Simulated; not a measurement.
**CHBN (quartet): from Hartree-Fock to the top rungs, def2-QZVPP**

Aim: climb from Hartree-Fock through coupled cluster for CHBN (quartet) at one geometry and basis, and see what each rung misses.

The runs use an electronic-structure code, Gaussian basis; def2-QZVPP, core rule «outside noble gas», up to 3 orbitals frozen.

Plan: UHF; ROHF; CCSD(T) on UHF.

2 further runs of the same task are left out: 2 set aside as unsound or not needed.

### Step 1. What is computed

The geometry is a PBE0/def2-TZVP stationary point (not a proven minimum) of the parent state, kept for this charge and spin.

4 atoms, charge 0, spin multiplicity 4.

Atoms are counted from 1 here; the program's logs count them from 0.

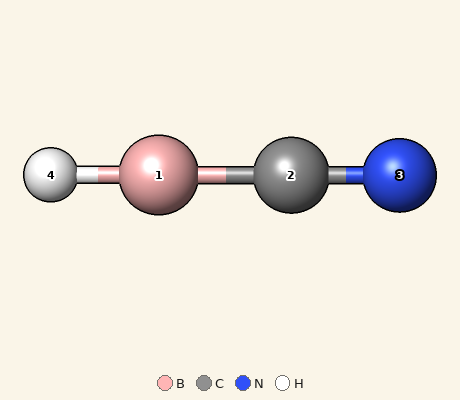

The geometry (boron pink, carbon grey, nitrogen blue, hydrogen white); atoms are numbered from 1 in the order of the file.

In the tables R marks a restricted open-shell determinant and U an unrestricted one; energies count from the table's Hartree-Fock row.

### Step 2. UHF

Input file in.yaml:

```yaml
crystal:
  periodic: [false, false, false]
  atoms:
    - {symbol: B, position_ang: [0.000000, 0.000000, 0.718600]}
    - {symbol: C, position_ang: [0.000000, 0.000000, -0.717200]}
    - {symbol: N, position_ang: [0.000000, 0.000000, -1.888600]}
    - {symbol: H, position_ang: [0.000000, 0.000000, 1.887200]}
basis:
  gaussian: {orbitals: "def2-QZVPP.json"}
magnetization: {spin_polarized: true, initial_magnetization: 3}
hamiltonian: {xc: hf}
output: {orbitals: {seedname: orbitals}}
```

Command:

```sh
$ dft run in.yaml --threads 1 --pin off --events-out ev --progress --plain --max-ram 2393MiB
```

Standard output:

```text
Functional definition: HF
  name "HF"
  cite "Fock, Z. Phys. 61, 126 (1930) doi:10.1007/BF01340294"
  parent pbe
  exchange = exact_x
  correlation = 0
753 factors; their error is unknown
mean field evaluation 1: about -3190.6074 eV, gradient 1.8e1 eV
mean field evaluation 2: about -3193.1531 eV, gradient 1.2e1 eV
mean field evaluation 4: about -3194.4772 eV, gradient 2.3e0 eV
mean field evaluation 8: about -3194.5846 eV, gradient 2.6e-1 eV
mean field evaluation 16: about -3190.6309 eV, gradient 1.8e1 eV
mean field evaluation 32: about -3195.4103 eV, gradient 4.6e-3 eV
mean field evaluation 64: about -3195.1954 eV, gradient 1.0e0 eV
mean field evaluation 96: about -3192.2477 eV, gradient 1.3e-3 eV
mean field -3195.41034025 eV, -117.4291640773 hartree, gradient 6.2e-6 eV, S^2 3.831250; 4 other end points of the search recorded, 0 dependent functions left out
reference -3195.41034025 eV, -117.4291640773 hartree; 11, 8 occupied and 190, 193 virtual orbitals, 753 factors
Total energy: -3195.41034025 eV, -117.4291640773 hartree
```

Wall time 11 s (1 thread of Arm Neoverse V2, shared host); peak memory 0.37 GiB.

From the report: ⟨S²⟩ of the determinant 3.831 (pure quartet: 3.75).

### Step 3. ROHF

in.yaml: that of step 2 with these lines changed.

```diff
@@ -9,3 +9,3 @@
   gaussian: {orbitals: "def2-QZVPP.json"}
-magnetization: {spin_polarized: true, initial_magnetization: 3}
+magnetization: {spin_polarized: false, initial_magnetization: 3}
 hamiltonian: {xc: hf}
```

Same command.

Standard output:

```text
Functional definition: HF
  name "HF"
  cite "Fock, Z. Phys. 61, 126 (1930) doi:10.1007/BF01340294"
  parent pbe
  exchange = exact_x
  correlation = 0
753 factors; their error is unknown
mean field evaluation 1: about -3189.8385 eV, gradient 2.0e1 eV
mean field evaluation 2: about -3190.3531 eV, gradient 2.8e1 eV
mean field evaluation 4: about -3193.6994 eV, gradient 4.7e0 eV
mean field evaluation 8: about -3193.8248 eV, gradient 9.2e-2 eV
mean field evaluation 16: about -3193.9068 eV, gradient 1.6e0 eV
mean field evaluation 32: about -3189.8385 eV, gradient 2.0e1 eV
mean field evaluation 64: about -3193.9581 eV, gradient 1.1e0 eV
mean field evaluation 96: about -3190.9513 eV, gradient 6.2e0 eV
mean field evaluation 128: about -3194.9730 eV, gradient 1.9e-5 eV
mean field -3194.97297161 eV, -117.4130910762 hartree, gradient 1.8e-5 eV, S^2 3.750000; 5 other end points of the search recorded, 0 dependent functions left out
reference -3194.97297161 eV, -117.4130910762 hartree; 11, 8 occupied and 190, 193 virtual orbitals, 753 factors
Total energy: -3194.97297161 eV, -117.4130910762 hartree
```

Run time: 10 s. Hardware: 1 thread of Arm Neoverse V2, shared host; peak memory 0.37 GiB.

### Step 4. CCSD(T) on UHF

in.yaml: that of step 3 with these lines changed.

```diff
@@ -9,4 +9,3 @@
   gaussian: {orbitals: "def2-QZVPP.json"}
-magnetization: {spin_polarized: false, initial_magnetization: 3}
-hamiltonian: {xc: hf}
-output: {orbitals: {seedname: orbitals}}
+magnetization: {spin_polarized: true, initial_magnetization: 3}
+correlation: {method: ccsd_t, electrons: outside_noble_gas}
```

Command:

```sh
$ dft run in.yaml --threads 4 --pin off --events-out ev --progress --plain --max-ram 9574MiB
```

Standard output (excerpt; [...] marks lines left out):

```text
Functional definition: HF
  name "HF"
  cite "Fock, Z. Phys. 61, 126 (1930) doi:10.1007/BF01340294"
  parent pbe
[...]
1230 factors; integrals over basis functions are off by at most 1.2e-3 eV
[...]
mean field -3195.41037003 eV, -117.4291651716 hartree, gradient 2.9e-6 eV, S^2 3.831250; 5 other end points of the search recorded, 0 dependent functions left out
determinant -3195.41037003 eV, -117.4291651716 hartree, with singles and doubles -3206.37441910 eV, -117.8320865433 hartree
determinant -3194.60980420 eV, -117.3997449199 hartree, with singles and doubles -3205.80666909 eV, -117.8112221152 hartree
3 core orbitals not correlated: weight in the atoms' cores, before any rotation towards them, 1.000 or more for the frozen orbitals, at most 0.000 for the correlated occupied ones
reference -3195.41037003 eV, -117.4291651716 hartree; 8, 5 occupied and 190, 193 virtual orbitals, 1230 factors
second order -9.90965487 eV of doubles, -0.00000000 eV of singles
cycle   1  -10.72091161 eV  change    -1.1e0 eV  update   2.3e-2
[...]
cycle  10  -10.75842694 eV  change    4.0e-6 eV  update   4.0e-6
perturbative correction -0.48728559 eV, -0.0179074153 hartree
Total energy: -3206.65608256 eV, -117.8424374844 hartree
```

It took 24 s on 4 threads of Arm Neoverse V2, shared host; peak memory 2.8 GiB.

From the report: ⟨S²⟩ of the determinant 3.831 (pure quartet: 3.75); correlation -11.2457 eV; T1 0.023; largest double amplitude 0.05.

### Step 5. All levels against the top one

No level here is safe as a reference; UCCSD(T) serves as a yardstick only. Rows without a time come out of other runs: HF, MP2 and CCSD of CCSD(T), CCSDT of CCSDT(Q).

Differences are taken before rounding.

| method | energy from the lowest RHF (meV) | from UCCSD(T) (meV) | time |
| --- | --- | --- | --- |
| RHF | 0.0 | +11683.1 |  |
| UHF | -437.4 | +11245.7 |  |
| UMP2 | -10347.1 | +1336.1 |  |
| UCCSD | -11195.8 | +487.3 |  |
| UCCSD(T) | -11683.1 | 0 | 24 s |

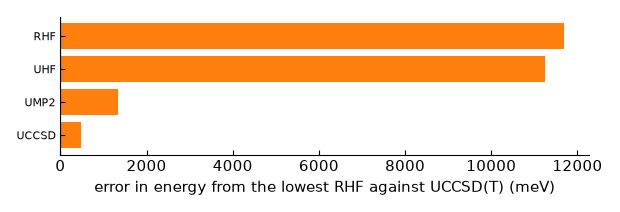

Deviations from UCCSD(T), method by method.

### Step 6. Outcome

```
                     quantity        value
UCCSD(T) below the RHF energy  -11.6831 eV
           UMP2 from UCCSD(T)  +1336.1 meV
```
